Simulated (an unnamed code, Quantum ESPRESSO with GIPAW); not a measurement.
# Pb3SrH16O12: predicting 17O and 207Pb parameters site by site

The structure was built from a prototype and need not be the compound's stable phase.

The model is Pb3SrH16O12, made from SrH4O3: 3 of 4 Sr replaced by Pb at random, relaxed by DFT.

```
Pb Sr H O
1.0
     7.57814   -0.00186    0.00088
    -0.00168    6.62910    0.00974
    -0.00191    0.00901    6.18806
Pb Sr H O
3 1 16 12
Direct
  0.00156 0.24086 0.63585
  0.50121 0.24422 0.62895
  0.99958 0.73731 0.36019
  0.49971 0.75046 0.35933
  0.25828 0.11735 0.30830
  0.74160 0.11753 0.30770
  0.23650 0.61347 0.68321
  0.76311 0.61318 0.68321
  0.24374 0.08995 0.98504
  0.75607 0.09027 0.98501
  0.26455 0.59954 0.01839
  0.73535 0.59885 0.01836
  0.39673 0.32472 0.12295
  0.89616 0.32360 0.12541
  0.10390 0.32335 0.12520
  0.60285 0.32487 0.12297
  0.10461 0.81739 0.88269
  0.60261 0.82554 0.86359
  0.39762 0.82593 0.86358
  0.89509 0.81739 0.88263
  0.27170 0.04569 0.44529
  0.72786 0.04546 0.44441
  0.23644 0.54834 0.54226
  0.76270 0.54846 0.54206
  0.24568 0.23611 0.96961
  0.75388 0.23645 0.96977
  0.26139 0.74494 0.03919
  0.73850 0.74423 0.03940
  0.00014 0.37513 0.21577
  0.49978 0.38114 0.20885
  0.50018 0.86908 0.76732
  0.99985 0.86047 0.79035
```

Atoms are numbered through the whole cell, in this order.

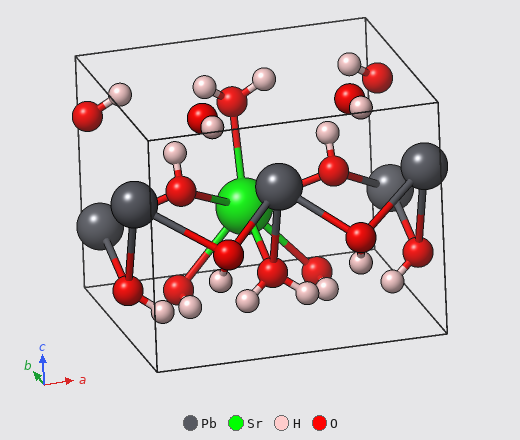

The relaxed model (lead dark grey, strontium green, hydrogen pink, oxygen red). Some periodic images of atoms are drawn too.

```
    atom       surroundings                     further  mean bond (Å)
     Pb1              Pb[8]        nearest cations 4 Pb          2.746
     Pb2              Pb[8]  nearest cations 2 Pb, 2 Sr          2.721
     Pb3              Pb[8]  nearest cations 2 Pb, 2 Sr          2.723
O21 (×2)  O bound to HPb3Sr                           -          2.350
O23 (×2)  O bound to HPb3Sr                           -          2.350
O25 (×2)    O bound to HPb2                           -          2.203
O27 (×2)   O bound to HPbSr                           -          2.154
     O29   O bound to H2Pb2                           -          1.840
     O30  O bound to H2PbSr                           -          1.851
     O31  O bound to H2PbSr                           -          1.828
     O32   O bound to H2Pb2                           -          1.879
```

Q: Estimate the NMR parameters of these atoms (PBE; GIPAW shieldings, PAW field gradients).

σ_iso holds no macroscopic shape term. C_Q is for 17O.

```
    atom  σ_iso (ppm)  span (ppm)  C_Q (MHz)   η_Q
     Pb1         7884         499          -     -
     Pb2         7603         900          -     -
     Pb3         7578         913          -     -
O21 (×2)        157.3       119.7      -6.67  0.21
O23 (×2)        140.7       115.7      -6.95  0.27
O25 (×2)        164.0        86.3      -7.46  0.14
O27 (×2)        157.9       105.8      -7.78  0.11
     O29        173.1        36.4       5.62  0.73
     O30        194.1        22.9       6.40  0.76
     O31        178.3        25.0       6.15  0.75
     O32        176.8        21.2       6.37  0.75
```

One random arrangement in a small cell stands for the disorder here; a real sample averages over many. In tests on four oxide crystals this set-up gave field gradients 4 to 9 % above those of a second PAW code at oxygen, and 6 % below at Al in corundum. Spin-orbit coupling is missing, which matters for the heavy atoms and their light neighbours. Semilocal functionals place the empty d states of Sr too low, which deshields neighbouring O and F too much. The k mesh (2×2×2, shifted) is coarse and was not converged for this cell.

Simulated data, not a measurement (program: the unnamed code and Quantum ESPRESSO with GIPAW).

Wall times in the study that this comes from, which may hold more runs than are used here (PBE, SrH16Pb3O12, 32 atoms), on shared hosts:

| program | run | k-mesh | cutoff | hardware | wall time |
| --- | --- | --- | --- | --- | --- |
| unnamed code | SCF and fields at the nuclei | 3×3×3 | 420 eV | 4 threads of Arm Neoverse V1 | 29 s |

Each time is that of one step. Some steps read the files of earlier runs, which need not all be listed here.

[Logs are printed without paths, hosts, clocks, repeated set-up lines and the standing remarks that a program may print on its own settings, such as how far it seeks lower states.]

[Hosts, paths, dates, database ids (printed as entryN), source tags and the programs' standing remarks are cut or masked in the printed files.]

[Where a shifted k mesh is named, it is that of the shielding runs; field gradients and relaxations by the unnamed code can have run on the unshifted mesh.]

[This study's Quantum ESPRESSO runs used a patched development version (8.0dev).]
